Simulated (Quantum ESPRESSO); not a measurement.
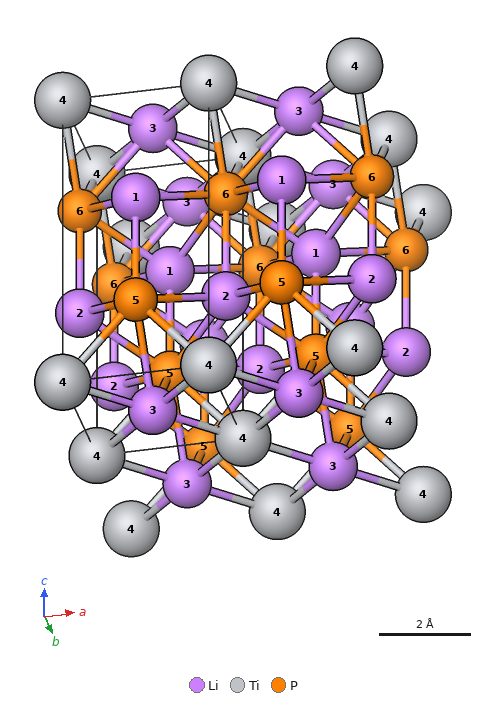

**Figure 1.** The structure as given in the input (ball-and-stick view of the cell of the calculation, repeated 2 × 2 × 1, seen at an oblique angle; atoms are numbered from 1 in the order of the input). An atom can appear more than once, as a periodic image.

**Relaxation of cell and atoms of Li$_{3}$TiP$_{2}$ (part 1 of 2)**

The run: relaxation of cell and atoms of Li$_{3}$TiP$_{2}$ (P-4m2, 6 atoms in the cell). Method and program: Kohn-Sham DFT of a periodic cell, LDA, PseudoDojo 0.5 SR PBE standard, no spin polarisation (Quantum ESPRESSO 7.5).

The structure was made by swapping elements on the sites of another compound; it need not be a known phase.

The program's output
```
This program is part of the open-source Quantum ESPRESSO suite
     for quantum simulation of materials; please cite
         "P. Giannozzi et al., J. Phys.:Condens. Matter 21 395502 (2009);
         "P. Giannozzi et al., J. Phys.:Condens. Matter 29 465901 (2017);
         "P. Giannozzi et al., J. Chem. Phys. 152 154105 (2020);
          URL
     in publications or presentations arising from this work. More details at

     IMPORTANT: XC functional enforced from input :
     Exchange-correlation= PZ
                           (   1   1   0   0   0   0   0)
     Any further DFT definition will be discarded
     Please, verify this is what you really want

     Message from routine setup:
     using ibrav=0 with symmetry is DISCOURAGED, use correct ibrav instead

     G-vector sticks info
     --------------------
     sticks:   dense  smooth     PW     G-vecs:    dense   smooth      PW
     Sum        1057    1057    305                56311    56311    8859

     Using Slab Decomposition

     bravais-lattice index     =            0
     lattice parameter (alat)  =       6.2945  a.u.
     unit-cell volume          =     541.8726 (a.u.)^3
     number of atoms/cell      =            6
     number of atomic types    =            3
     number of electrons       =        31.00
     number of Kohn-Sham states=           23
     kinetic-energy cutoff     =      84.0000  Ry
     charge density cutoff     =     336.0000  Ry
     scf convergence threshold =      1.2E-09
     mixing beta               =       0.5000
     number of iterations used =            8  plain     mixing
     energy convergence thresh.=      1.0E-05
     force convergence thresh. =      4.0E-04
     press convergence thresh. =      3.0E-01
     Exchange-correlation= PZ
                           (   1   1   0   0   0   0   0)
     nstep                     =           40

     celldm(1)=   6.294466  celldm(2)=   0.000000  celldm(3)=   0.000000
     celldm(4)=   0.000000  celldm(5)=   0.000000  celldm(6)=   0.000000

     crystal axes: (cart. coord. in units of alat)
               a(1) = (   1.000000   0.000000   0.000000 )
               a(2) = (   0.000000   1.000000   0.000000 )
               a(3) = (   0.000000   0.000000   2.172804 )

     reciprocal axes: (cart. coord. in units 2 pi/alat)
               b(1) = (  1.000000  0.000000  0.000000 )
               b(2) = (  0.000000  1.000000  0.000000 )
               b(3) = (  0.000000  0.000000  0.460235 )

     PseudoPot. # 1 for Li read from file:
     Li.upf
     Pseudo is Norm-conserving, Zval =  3.0
     Generated using ONCVPSP code by D. R. Hamann
     Using radial grid of 1944 points,  4 beta functions with:
                l(1) =   0
                l(2) =   0
                l(3) =   1
                l(4) =   1

     PseudoPot. # 2 for Ti read from file:
     Ti.upf
     Pseudo is Norm-conserving + core correction, Zval = 12.0
     Generated using ONCVPSP code by D. R. Hamann
     Using radial grid of 1586 points,  6 beta functions with:
                l(1) =   0
                l(2) =   0
                l(3) =   1
                l(4) =   1
                l(5) =   2
                l(6) =   2

     PseudoPot. # 3 for P  read from file:
     P.upf
     Pseudo is Norm-conserving + core correction, Zval =  5.0
     Generated using ONCVPSP code by D. R. Hamann
     Using radial grid of 1298 points,  6 beta functions with:
                l(1) =   0
                l(2) =   0
                l(3) =   1
                l(4) =   1
                l(5) =   2
                l(6) =   2

     atomic species   valence    mass     pseudopotential
     Li                3.00     6.94000     Li( 1.00)
     Ti               12.00    47.86700     Ti( 1.00)
     P                 5.00    30.97380     P ( 1.00)

      8 Sym. Ops. (no inversion) found

   Cartesian axes

     site n.     atom                  positions (alat units)
         1        Li     tau(   1) = (   0.5000000   0.0000000   1.3581152  )
         2        Li     tau(   2) = (   0.0000000   0.5000000   0.8146884  )
         3        Li     tau(   3) = (   0.5000000   0.5000000   0.0000000  )
         4        Ti     tau(   4) = (   0.0000000   0.0000000   0.0000000  )
         5        P      tau(   5) = (   0.5000000   0.0000000   0.5705913  )
         6        P      tau(   6) = (   0.0000000   0.5000000   1.6022124  )

     number of k points=    12  Marzari-Vanderbilt smearing, width (Ry)=  0.0147
                       cart. coord. in units 2pi/alat
        k(    1) = (   0.0000000   0.0000000   0.0000000), wk =   0.0625000
        k(    2) = (   0.0000000   0.0000000  -0.2301174), wk =   0.0625000
        k(    3) = (   0.0000000   0.2500000   0.0000000), wk =   0.2500000
        k(    4) = (   0.0000000   0.2500000  -0.2301174), wk =   0.2500000
        k(    5) = (   0.0000000  -0.5000000   0.0000000), wk =   0.1250000
        k(    6) = (   0.0000000  -0.5000000  -0.2301174), wk =   0.1250000
        k(    7) = (   0.2500000   0.2500000   0.0000000), wk =   0.2500000
        k(    8) = (   0.2500000   0.2500000  -0.2301174), wk =   0.2500000
        k(    9) = (   0.2500000  -0.5000000   0.0000000), wk =   0.2500000
        k(   10) = (   0.2500000  -0.5000000  -0.2301174), wk =   0.2500000
        k(   11) = (  -0.5000000  -0.5000000   0.0000000), wk =   0.0625000
        k(   12) = (  -0.5000000  -0.5000000  -0.2301174), wk =   0.0625000

     Dense  grid:    56311 G-vectors     FFT dimensions: (  40,  40,  80)

     Initial potential from superposition of free atoms

     starting charge      30.9845, renormalised to      31.0000
     Starting wfcs are   24 randomized atomic wfcs

     Self-consistent Calculation

     iteration #  1     ecut=    84.00 Ry     beta= 0.50
     Davidson diagonalization with overlap
     ethr =  1.00E-02,  avg # of iterations =  5.9

     Threshold (ethr) on eigenvalues was too large:
     Diagonalizing with lowered threshold

     Davidson diagonalization with overlap
     ethr =  5.53E-04,  avg # of iterations =  1.9

     total energy              =    -188.92352114 Ry
     estimated scf accuracy    <       0.19358519 Ry

     iteration #  2     ecut=    84.00 Ry     beta= 0.50
     Davidson diagonalization with overlap
     ethr =  6.24E-04,  avg # of iterations =  3.8

     total energy              =    -188.84652786 Ry
     estimated scf accuracy    <       1.17468908 Ry

     iteration #  3     ecut=    84.00 Ry     beta= 0.50
     Davidson diagonalization with overlap
     ethr =  6.24E-04,  avg # of iterations =  2.5

     total energy              =    -188.97635213 Ry
     estimated scf accuracy    <       0.22156266 Ry

     iteration #  4     ecut=    84.00 Ry     beta= 0.50
     Davidson diagonalization with overlap
     ethr =  6.24E-04,  avg # of iterations =  1.2

     total energy              =    -188.99485277 Ry
     estimated scf accuracy    <       0.00221039 Ry

     iteration #  5     ecut=    84.00 Ry     beta= 0.50
     Davidson diagonalization with overlap
     ethr =  7.13E-06,  avg # of iterations =  5.8

     total energy              =    -188.99517627 Ry
     estimated scf accuracy    <       0.00018458 Ry

     iteration #  6     ecut=    84.00 Ry     beta= 0.50
     Davidson diagonalization with overlap
     ethr =  5.95E-07,  avg # of iterations =  2.0

     total energy              =    -188.99519951 Ry
     estimated scf accuracy    <       0.00000677 Ry

     iteration #  7     ecut=    84.00 Ry     beta= 0.50
     Davidson diagonalization with overlap
     ethr =  2.18E-08,  avg # of iterations =  3.6

     total energy              =    -188.99520108 Ry
     estimated scf accuracy    <       0.00000073 Ry

     iteration #  8     ecut=    84.00 Ry     beta= 0.50
     Davidson diagonalization with overlap
     ethr =  2.36E-09,  avg # of iterations =  2.2

     total energy              =    -188.99520119 Ry
     estimated scf accuracy    <       0.00000004 Ry

     iteration #  9     ecut=    84.00 Ry     beta= 0.50
     Davidson diagonalization with overlap
     ethr =  1.39E-10,  avg # of iterations =  3.3

     total energy              =    -188.99520120 Ry
     estimated scf accuracy    <          8.2E-09 Ry

     iteration # 10     ecut=    84.00 Ry     beta= 0.50
     Davidson diagonalization with overlap
     ethr =  2.65E-11,  avg # of iterations =  2.9

     End of self-consistent calculation

          k = 0.0000 0.0000 0.0000 (  6987 PWs)   bands (ev):

   -48.7088 -37.2137 -36.9877 -36.9666 -25.1038 -25.1038 -24.9906  -3.5962
    -2.9038   2.6219   5.2650   6.8626   6.8626   7.2124   7.4897   7.6172
     7.6172   9.3196  11.0174  11.0174  11.4771  13.0251  13.5981

          k = 0.0000 0.0000-0.2301 (  7024 PWs)   bands (ev):

   -48.7088 -37.2137 -36.9878 -36.9665 -25.1038 -25.1038 -24.9906  -3.3339
    -3.2372   3.6175   4.0380   6.6808   6.7002   6.7002   7.9707   7.9707
     8.0793   9.3197  10.4834  10.4834  12.6241  12.8606  13.6708

          k = 0.0000 0.2500 0.0000 (  7034 PWs)   bands (ev):

   -48.7035 -37.2169 -36.9829 -36.9680 -25.1516 -25.0980 -24.9830  -3.1053
    -2.5478   3.1308   4.6885   4.7259   5.3658   7.1944   7.4902   7.5294
     8.5815   9.2078  10.2087  11.0367  11.9001  12.2578  13.9782

          k = 0.0000 0.2500-0.2301 (  7050 PWs)   bands (ev):

   -48.7035 -37.2169 -36.9830 -36.9679 -25.1516 -25.0980 -24.9830  -2.8698
    -2.8292   3.6948   4.2547   4.7981   5.1442   7.0805   7.4726   7.6432
     8.4351   9.4119   9.8156  10.6786  12.5735  12.9147  13.8179

          k = 0.0000-0.5000 0.0000 (  7066 PWs)   bands (ev):

   -48.6983 -37.2201 -36.9737 -36.9737 -25.1988 -25.0922 -24.9754  -2.2779
    -2.2672   2.9848   3.1552   4.1091   4.7605   7.2122   7.5907   7.6715
     8.9045   9.8791  10.2436  10.8152  11.8701  12.9823  13.1127

          k = 0.0000-0.5000-0.2301 (  7048 PWs)   bands (ev):

   -48.6983 -37.2201 -36.9737 -36.9737 -25.1988 -25.0922 -24.9754  -2.2803
    -2.2586   2.7972   3.0673   4.6150   4.7053   7.2238   7.5695   7.5789
     9.2688   9.8303  10.0733  10.9055  10.9587  11.3619  14.1344

          k = 0.2500 0.2500 0.0000 (  7039 PWs)   bands (ev):

   -48.6987 -37.2165 -36.9791 -36.9685 -25.1569 -25.1459 -24.9756  -2.5981
    -2.1427   3.7283   4.7236   5.0461   5.0602   5.2874   6.0316   7.6699
     8.4079   8.6246   9.7810  10.6205  12.2870  13.1191  13.3572

          k = 0.2500 0.2500-0.2301 (  7056 PWs)   bands (ev):

   -48.6987 -37.2165 -36.9791 -36.9685 -25.1569 -25.1459 -24.9756  -2.3855
    -2.3851   4.0867   4.6444   4.9791   5.0435   5.3200   5.7203   7.8311
     7.9986   8.9151   9.7532  10.6202  12.1211  13.2617  13.3406

          k = 0.2500-0.5000 0.0000 (  7070 PWs)   bands (ev):

   -48.6939 -37.2160 -36.9721 -36.9721 -25.2042 -25.1513 -24.9683  -1.7686
    -1.7550   3.3467   3.4691   4.5927   5.0593   5.8048   6.0631   7.6550
     8.0789   8.3653   9.3295  10.3237  12.5548  12.5693  13.3515

          k = 0.2500-0.5000-0.2301 (  7056 PWs)   bands (ev):

   -48.6939 -37.2160 -36.9721 -36.9721 -25.2042 -25.1513 -24.9683  -1.7703
    -1.7484   3.3069   3.4066   4.8383   4.9398   5.7899   6.0022   7.5336
     7.9706   8.8613  10.1929  10.3114  10.9342  11.3560  13.4555

          k =-0.5000-0.5000 0.0000 (  7056 PWs)   bands (ev):

   -48.6894 -37.2119 -36.9705 -36.9705 -25.2096 -25.2096 -24.9613  -1.0533
    -1.0533   3.3038   3.4883   4.3805   4.7147   5.5920   5.5920   7.4248
     7.4248   7.5276   9.5192  10.1511  11.6978  12.5414  12.5415

          k =-0.5000-0.5000-0.2301 (  7016 PWs)   bands (ev):

   -48.6894 -37.2119 -36.9705 -36.9705 -25.2096 -25.2096 -24.9613  -1.0532
    -1.0532   3.7140   3.8143   3.9609   4.0005   5.5942   5.5942   7.4248
     7.4248   8.1941  10.0710  10.4708  10.8833  12.0135  12.8114

     the Fermi energy is     7.6420 ev

!    total energy              =    -188.99520120 Ry
     estimated scf accuracy    <          6.7E-11 Ry
     smearing contrib. (-TS)   =      -0.00250250 Ry
     internal energy E=F+TS    =    -188.99269870 Ry

     The total energy is F=E-TS. E is the sum of the following terms:
     one-electron contribution =    -100.41801178 Ry
     hartree contribution      =      55.70995666 Ry
     xc contribution           =     -35.24334726 Ry
     ewald contribution        =    -109.04129632 Ry

     convergence has been achieved in  10 iterations

     Forces acting on atoms (cartesian axes, Ry/au):

     atom    1 type  1   force =     0.00000000    0.00000000    0.00058781
     atom    2 type  1   force =     0.00000000    0.00000000   -0.00058781
     atom    3 type  1   force =     0.00000000    0.00000000    0.00000000
     atom    4 type  2   force =     0.00000000    0.00000000    0.00000000
     atom    5 type  3   force =     0.00000000    0.00000000   -0.06609702
     atom    6 type  3   force =     0.00000000    0.00000000    0.06609702

     Total force =     0.093479     Total SCF correction =     0.000003

     Computing stress (Cartesian axis) and pressure

          total   stress  (Ry/bohr**3)                   (kbar)     P=       39.22
   0.00092268   0.00000000   0.00000000          135.73        0.00        0.00
   0.00000000   0.00092268   0.00000000            0.00      135.73        0.00
   0.00000000   0.00000000  -0.00104549            0.00        0.00     -153.80

     BFGS Geometry Optimization
     Energy error            =      4.4E-02 Ry
     Gradient error          =      6.6E-02 Ry/Bohr
     Cell gradient error     =      1.5E+02 kbar

     number of scf cycles    =   1
     number of bfgs steps    =   0

     enthalpy           new  =    -188.9952012029 Ry

     new trust radius        =       0.1216850285 bohr
     new conv_thr            =       0.0000000012 Ry

     new unit-cell volume =    552.33563 a.u.^3 (    81.84770 Ang^3 )
     density =      2.65034 g/cm^3

CELL_PARAMETERS (angstrom)
   3.407721305   0.000000000   0.000000000
   0.000000000   3.407721305   0.000000000
   0.000000000   0.000000000   7.048201604
```

Run time: the LDA cell relaxation behind this (6 atoms in its input) needed 3.9 min of wall time on one thread of Intel Xeon 6975P-C (Granite Rapids). Command: `OMP_NUM_THREADS=1 pw.x -in pw.in > pw.out`. The host was shared with other jobs, which can slow a run.
